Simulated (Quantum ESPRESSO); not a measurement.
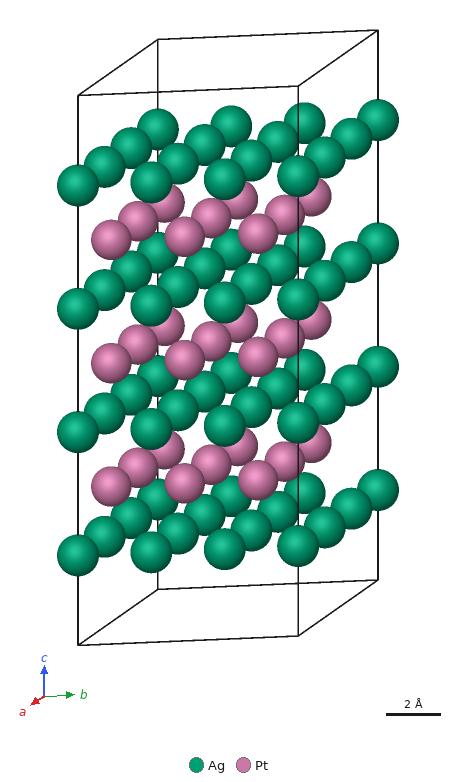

*The input geometry (spheres-only view of the 3 × 3 repeat of the cell, with the vacuum cut short, seen slightly off an axis). An atom can appear more than once, as a periodic image.*

# Workfunction calculation of Ag₄Pt₃ (part 1 of 2)

The run: workfunction calculation of Ag₄Pt₃ (slab, 7 atoms in the cell). Method and program: Kohn-Sham DFT of a periodic cell, PBE, PseudoDojo 0.4.1 SR PBE standard, no spin polarisation (Quantum ESPRESSO 7.5).

The structure derives from a Materials Project entry.

Input file
```
&CONTROL
  calculation = 'scf'
  prefix = 'pwscf'
  outdir = './tmp'
  pseudo_dir = './pseudo'
  tprnfor = .true.
  disk_io = 'low'
/
&SYSTEM
  ibrav = 0
  celldm(1) = 8
  nat = 7
  ntyp = 2
  ecutwfc = 84
  nbnd = 82
  occupations = 'smearing'
  smearing = 'fd'
  degauss = 0.00367493
/
&ELECTRONS
  conv_thr = 7d-09
  electron_maxstep = 150
  mixing_beta = 0.3
  mixing_mode = 'local-TF'
/
ATOMIC_SPECIES
Ag   107.8682 Ag.upf
Pt   195.0840 Pt.upf
CELL_PARAMETERS alat
  0.6573995316931   0.0000000000000   0.0000000000000
 -0.3286997658365   0.5693246948764   0.0000000000000
  0.0000000000000   0.0000000000000   6.9412758700096
ATOMIC_POSITIONS crystal
Ag     0.0000000000    0.0000000000    0.2552294816
Pt     0.6666666700    0.3333333400    0.3368196544
Ag     0.0000000000    0.0000000000    0.4184098272
Pt     0.6666666700    0.3333333400    0.5000000000
Ag     0.0000000000    0.0000000000    0.5815901728
Pt     0.6666666700    0.3333333400    0.6631803456
Ag     0.0000000000    0.0000000000    0.7447705184
K_POINTS automatic
11 11 1 0 0 0
```

File pp_density.in
```
&INPUTPP
  prefix = 'pwscf'
  outdir = './tmp'
  filplot = 'density.dat'
  plot_num = 0
/
&PLOT
  nfile = 1
  filepp(1) = 'density.dat'
  iflag = 3
  output_format = 6
  fileout = 'density.cube'
/
```

File pp_potential.in
```
&INPUTPP
  prefix = 'pwscf'
  outdir = './tmp'
  filplot = 'potential.dat'
  plot_num = 11
/
&PLOT
  nfile = 1
  filepp(1) = 'potential.dat'
  iflag = 3
  output_format = 6
  fileout = 'potential.cube'
/
```

File pp_elf.in
```
&INPUTPP
  prefix = 'pwscf'
  outdir = './tmp'
  filplot = 'elf.dat'
  plot_num = 8
/
&PLOT
  nfile = 1
  filepp(1) = 'elf.dat'
  iflag = 3
  output_format = 6
  fileout = 'elf.cube'
/
```

Command:
```bash
OMP_NUM_THREADS=1 mpirun -n 2 pw.x -nk 2 -in pw.in > pw.out
OMP_NUM_THREADS=1 mpirun -n 1 pp.x -in pp_density.in > pp_density.out
OMP_NUM_THREADS=1 mpirun -n 1 pp.x -in pp_potential.in > pp_potential.out
OMP_NUM_THREADS=1 mpirun -n 1 pp.x -in pp_elf.in > pp_elf.out
```

What the program printed
```
This program is part of the open-source Quantum ESPRESSO suite
     for quantum simulation of materials; please cite
         "P. Giannozzi et al., J. Phys.:Condens. Matter 21 395502 (2009);
         "P. Giannozzi et al., J. Phys.:Condens. Matter 29 465901 (2017);
         "P. Giannozzi et al., J. Chem. Phys. 152 154105 (2020);
          URL
     in publications or presentations arising from this work. More details at

     Message from routine setup:
     using ibrav=0 with symmetry is DISCOURAGED, use correct ibrav instead

     K-points division:     npool     =       2
     Subspace diagonalization in iterative solution of the eigenvalue problem:
     a serial algorithm will be used

     G-vector sticks info
     --------------------
     sticks:   dense  smooth     PW     G-vecs:    dense   smooth      PW
     Sum         649     649    187               138685   138685   21937

     Using Slab Decomposition

     bravais-lattice index     =            0
     lattice parameter (alat)  =       8.0000  a.u.
     unit-cell volume          =    1330.1441 (a.u.)^3
     number of atoms/cell      =            7
     number of atomic types    =            2
     number of electrons       =       130.00
     number of Kohn-Sham states=           82
     kinetic-energy cutoff     =      84.0000  Ry
     charge density cutoff     =     336.0000  Ry
     scf convergence threshold =      7.0E-09
     mixing beta               =       0.3000
     number of iterations used =            8  local-TF  mixing
     Exchange-correlation= PBE
                           (   1   4   3   4   0   0   0)

     celldm(1)=   8.000000  celldm(2)=   0.000000  celldm(3)=   0.000000
     celldm(4)=   0.000000  celldm(5)=   0.000000  celldm(6)=   0.000000

     crystal axes: (cart. coord. in units of alat)
               a(1) = (   0.657400   0.000000   0.000000 )
               a(2) = (  -0.328700   0.569325   0.000000 )
               a(3) = (   0.000000   0.000000   6.941276 )

     reciprocal axes: (cart. coord. in units 2 pi/alat)
               b(1) = (  1.521145  0.878233 -0.000000 )
               b(2) = (  0.000000  1.756467  0.000000 )
               b(3) = (  0.000000 -0.000000  0.144066 )

     PseudoPot. # 1 for Ag read from file:
     Ag.upf
     Pseudo is Norm-conserving + core correction, Zval = 19.0
     Generated using ONCVPSP code by D. R. Hamann
     Using radial grid of 1538 points,  6 beta functions with:
                l(1) =   0
                l(2) =   0
                l(3) =   1
                l(4) =   1
                l(5) =   2
                l(6) =   2

     PseudoPot. # 2 for Pt read from file:
     Pt.upf
     Pseudo is Norm-conserving + core correction, Zval = 18.0
     Generated using ONCVPSP code by D. R. Hamann
     Using radial grid of 1374 points,  8 beta functions with:
                l(1) =   0
                l(2) =   0
                l(3) =   1
                l(4) =   1
                l(5) =   2
                l(6) =   2
                l(7) =   3
                l(8) =   3

     atomic species   valence    mass     pseudopotential
     Ag               19.00   107.86820     Ag( 1.00)
     Pt               18.00   195.08400     Pt( 1.00)

     12 Sym. Ops. (no inversion) found

   Cartesian axes

     site n.     atom                  positions (alat units)
         1        Ag     tau(   1) = (   0.0000000   0.0000000   1.7716182  )
         2        Pt     tau(   2) = (   0.3286998   0.1897749   2.3379581  )
         3        Ag     tau(   3) = (   0.0000000   0.0000000   2.9042980  )
         4        Pt     tau(   4) = (   0.3286998   0.1897749   3.4706379  )
         5        Ag     tau(   5) = (   0.0000000   0.0000000   4.0369778  )
         6        Pt     tau(   6) = (   0.3286998   0.1897749   4.6033177  )
         7        Ag     tau(   7) = (   0.0000000   0.0000000   5.1696576  )

     number of k points=    16  Fermi-Dirac smearing, width (Ry)=  0.0037
                       cart. coord. in units 2pi/alat
        k(    1) = (   0.0000000   0.0000000   0.0000000), wk =   0.0165289
        k(    2) = (   0.0000000   0.1596788   0.0000000), wk =   0.0991736
        k(    3) = (   0.0000000   0.3193576   0.0000000), wk =   0.0991736
        k(    4) = (   0.0000000   0.4790364   0.0000000), wk =   0.0991736
        k(    5) = (   0.0000000   0.6387152   0.0000000), wk =   0.0991736
        k(    6) = (   0.0000000   0.7983941   0.0000000), wk =   0.0991736
        k(    7) = (   0.1382859   0.2395182   0.0000000), wk =   0.0991736
        k(    8) = (   0.1382859   0.3991970   0.0000000), wk =   0.1983471
        k(    9) = (   0.1382859   0.5588758   0.0000000), wk =   0.1983471
        k(   10) = (   0.1382859   0.7185547   0.0000000), wk =   0.1983471
        k(   11) = (   0.1382859   0.8782335   0.0000000), wk =   0.0991736
        k(   12) = (   0.2765718   0.4790364   0.0000000), wk =   0.0991736
        k(   13) = (   0.2765718   0.6387152   0.0000000), wk =   0.1983471
        k(   14) = (   0.2765718   0.7983941   0.0000000), wk =   0.1983471
        k(   15) = (   0.4148577   0.7185547   0.0000000), wk =   0.0991736
        k(   16) = (   0.4148577   0.8782335   0.0000000), wk =   0.0991736

     Dense  grid:   138685 G-vectors     FFT dimensions: (  32,  32, 360)

     Initial potential from superposition of free atoms

     starting charge     129.9977, renormalised to     130.0000

     negative rho (up, down):  1.395E-05 0.000E+00
     Starting wfcs are   70 randomized atomic wfcs +   12 random wfcs

     Self-consistent Calculation

     iteration #  1     ecut=    84.00 Ry     beta= 0.30
     Davidson diagonalization with overlap
     ethr =  1.00E-02,  avg # of iterations =  6.6

     Threshold (ethr) on eigenvalues was too large:
     Diagonalizing with lowered threshold

     Davidson diagonalization with overlap
     ethr =  3.35E-04,  avg # of iterations =  3.3

     negative rho (up, down):  2.674E-07 0.000E+00

     total energy              =   -2023.71691713 Ry
     estimated scf accuracy    <       0.44433663 Ry

     iteration #  2     ecut=    84.00 Ry     beta= 0.30
     Davidson diagonalization with overlap
     ethr =  3.42E-04,  avg # of iterations =  1.0

     total energy              =   -2023.64923456 Ry
     estimated scf accuracy    <       0.24130880 Ry

     iteration #  3     ecut=    84.00 Ry     beta= 0.30
     Davidson diagonalization with overlap
     ethr =  1.86E-04,  avg # of iterations =  2.0

     total energy              =   -2023.66412076 Ry
     estimated scf accuracy    <       0.06410620 Ry

     iteration #  4     ecut=    84.00 Ry     beta= 0.30
     Davidson diagonalization with overlap
     ethr =  4.93E-05,  avg # of iterations =  4.9

     total energy              =   -2023.66454593 Ry
     estimated scf accuracy    <       0.01307283 Ry

     iteration #  5     ecut=    84.00 Ry     beta= 0.30
     Davidson diagonalization with overlap
     ethr =  1.01E-05,  avg # of iterations =  5.1

     total energy              =   -2023.66485521 Ry
     estimated scf accuracy    <       0.00115101 Ry

     iteration #  6     ecut=    84.00 Ry     beta= 0.30
     Davidson diagonalization with overlap
     ethr =  8.85E-07,  avg # of iterations =  6.0

     total energy              =   -2023.66488343 Ry
     estimated scf accuracy    <       0.00021989 Ry

     iteration #  7     ecut=    84.00 Ry     beta= 0.30
     Davidson diagonalization with overlap
     ethr =  1.69E-07,  avg # of iterations =  1.8

     total energy              =   -2023.66486172 Ry
     estimated scf accuracy    <       0.00019062 Ry

     iteration #  8     ecut=    84.00 Ry     beta= 0.30
     Davidson diagonalization with overlap
     ethr =  1.47E-07,  avg # of iterations =  3.1

     total energy              =   -2023.66485744 Ry
     estimated scf accuracy    <       0.00007964 Ry

     iteration #  9     ecut=    84.00 Ry     beta= 0.30
     Davidson diagonalization with overlap
     ethr =  6.13E-08,  avg # of iterations =  1.2

     total energy              =   -2023.66486485 Ry
     estimated scf accuracy    <       0.00006659 Ry

     iteration # 10     ecut=    84.00 Ry     beta= 0.30
     Davidson diagonalization with overlap
     ethr =  5.12E-08,  avg # of iterations =  2.4

     total energy              =   -2023.66487366 Ry
     estimated scf accuracy    <       0.00001357 Ry

     iteration # 11     ecut=    84.00 Ry     beta= 0.30
     Davidson diagonalization with overlap
     ethr =  1.04E-08,  avg # of iterations =  1.5

     total energy              =   -2023.66488167 Ry
     estimated scf accuracy    <       0.00000617 Ry

     iteration # 12     ecut=    84.00 Ry     beta= 0.30
     Davidson diagonalization with overlap
     ethr =  4.74E-09,  avg # of iterations =  5.4

     total energy              =   -2023.66488230 Ry
     estimated scf accuracy    <       0.00000050 Ry

     iteration # 13     ecut=    84.00 Ry     beta= 0.30
     Davidson diagonalization with overlap
     ethr =  3.87E-10,  avg # of iterations =  2.1

     negative rho (up, down):  1.254E-05 0.000E+00

     total energy              =   -2023.66488263 Ry
     estimated scf accuracy    <       0.00000011 Ry

     iteration # 14     ecut=    84.00 Ry     beta= 0.30
     Davidson diagonalization with overlap
     ethr =  8.59E-11,  avg # of iterations =  3.2

     negative rho (up, down):  1.152E-05 0.000E+00

     total energy              =   -2023.66488265 Ry
     estimated scf accuracy    <       0.00000001 Ry

     iteration # 15     ecut=    84.00 Ry     beta= 0.30
     Davidson diagonalization with overlap
     ethr =  8.63E-12,  avg # of iterations =  2.0

     End of self-consistent calculation

          k = 0.0000 0.0000 0.0000 ( 17449 PWs)   bands (ev):

   -88.8118 -88.7729 -88.7729 -82.4731 -82.4731 -82.3579 -82.3579 -45.9249
   -45.9231 -45.8730 -45.8730 -45.8729 -45.8729 -45.7835 -45.7835 -45.7683
   -45.7683 -45.7683 -45.7683 -42.8631 -42.8631 -42.8334 -42.8334 -42.8334
   -42.8334 -42.8007 -42.7505 -42.7504   0.6854   1.0346   1.4511   2.7568
     2.8031   2.9717   2.9760   4.7512   4.7512   4.7752   4.7752   4.8807
     4.8967   4.8967   4.8972   4.8972   4.9984   5.1581   5.1705   5.7033
     5.7033   5.8145   5.8145   6.0292   6.0292   6.0666   6.0666   6.2687
     6.4851   6.4851   6.6572   6.6572   6.7582   6.7582   7.4307   8.6370
     8.6370   8.6867   8.6867   8.6931   8.6931   8.9184   9.2863  13.5366
    13.8811  14.3784  15.3761  15.9480  17.5423  17.9761  20.2106  20.3007
    22.5219  23.1651

          k = 0.0000 0.1597 0.0000 ( 17353 PWs)   bands (ev):

   -88.8101 -88.7712 -88.7712 -82.4716 -82.4716 -82.3563 -82.3563 -45.9229
   -45.9212 -45.8884 -45.8884 -45.8768 -45.8768 -45.7838 -45.7838 -45.7815
   -45.7815 -45.7721 -45.7721 -42.8909 -42.8700 -42.8612 -42.8612 -42.8403
   -42.8403 -42.7973 -42.7471 -42.7470   0.9640   1.3113   1.7281   2.9822
     3.0080   3.1885   3.1970   4.6423   4.6607   4.7692   4.7973   4.8897
     4.8942   4.9150   5.0354   5.0361   5.0379   5.2067   5.2163   5.3777
     5.5655   5.7467   5.8167   5.8222   5.8467   6.0409   6.0474   6.2537
     6.3619   6.4731   6.6533   6.7953   6.8886   6.9128   7.2734   8.3202
     8.3258   8.5876   8.6510   8.6697   8.8861   9.7187  10.2953  13.7060
    14.0887  14.5131  15.5848  16.1121  17.7477  18.1605  20.4357  20.4726
    22.7712  23.3720

          k = 0.0000 0.3194 0.0000 ( 17305 PWs)   bands (ev):

   -88.8056 -88.7668 -88.7668 -82.4673 -82.4673 -82.3521 -82.3521 -45.9298
   -45.9297 -45.9173 -45.9161 -45.8871 -45.8871 -45.8249 -45.8249 -45.7824
   -45.7824 -45.7764 -45.7764 -42.9649 -42.9353 -42.9353 -42.8883 -42.8586
   -42.8586 -42.7882 -42.7380 -42.7380   1.7250   2.0468   2.4314   3.4496
     3.4822   3.6575   3.6807   4.4611   4.5134   4.6392   4.6518   4.8288
     4.8487   4.9946   5.0171   5.2018   5.2766   5.3042   5.3109   5.4202
     5.4226   5.5408   5.5586   5.7447   5.7694   6.0012   6.0013   6.0375
     6.2258   6.2421   6.9082   7.1616   7.2209   7.3018   7.3643   8.2898
     8.4519   8.4670   8.5564   8.6117   9.5508  10.8083  11.8270  14.1663
    14.7139  14.9960  16.2206  16.6103  18.3471  18.6949  20.9455  21.0578
    23.2187  23.2606

          k = 0.0000 0.4790 0.0000 ( 17287 PWs)   bands (ev):

   -88.7998 -88.7609 -88.7609 -82.4617 -82.4617 -82.3465 -82.3465 -45.9837
   -45.9834 -45.9100 -45.9094 -45.9006 -45.9006 -45.8787 -45.8787 -45.7959
   -45.7959 -45.7697 -45.7697 -43.0608 -43.0314 -43.0313 -42.9122 -42.8826
   -42.8826 -42.7763 -42.7261 -42.7261   2.6493   2.8351   3.0283   3.5154
     3.5519   3.7001   3.7244   4.3093   4.3868   4.4163   4.6301   4.6905
     4.8018   5.1008   5.1395   5.2970   5.3335   5.5715   5.6641   5.7089
     5.7250   5.8076   5.8597   5.9144   5.9177   6.0042   6.0044   6.3113
     6.3230   6.8491   6.9738   7.3938   8.0949   8.1214   8.1806   8.2958
     8.4450   8.5140   8.5394   9.0797  10.4195  11.9174  13.4879  14.8974
    15.7576  15.9584  17.2554  17.4319  19.1818  19.4127  19.9114  20.3987
    20.7559  21.1239

          k = 0.0000 0.6387 0.0000 ( 17292 PWs)   bands (ev):

   -88.7944 -88.7556 -88.7556 -82.4566 -82.4566 -82.3414 -82.3414 -46.0330
   -46.0326 -45.9278 -45.9278 -45.9130 -45.9129 -45.9033 -45.9033 -45.8083
   -45.8083 -45.7635 -45.7635 -43.1481 -43.1187 -43.1187 -42.9341 -42.9045
   -42.9045 -42.7653 -42.7151 -42.7151   3.0332   3.0684   3.1317   3.3126
     3.3131   3.4488   3.4697   3.9688   4.1479   4.1708   4.3484   4.4194
     4.7371   5.2404   5.4253   5.4554   5.5686   5.8079   5.8317   5.9663
     5.9887   6.3529   6.4100   6.4351   6.4601   6.5432   6.5432   6.9412
     7.5090   8.0360   8.0510   8.0837   8.1462   8.2953   8.4577   9.0815
     9.1121   9.1172   9.2134  10.0932  11.5066  13.0472  15.1293  15.9101
    16.6824  16.8212  17.2677  17.3054  17.6367  18.0214  18.6171  18.7129
    19.1928  20.1732

          k = 0.0000 0.7984 0.0000 ( 17288 PWs)   bands (ev):
```

Run time: the Quantum ESPRESSO run behind this needed 5.6 min of wall time on 2 MPI ranks of Arm Neoverse V2. The host was shared with other jobs.
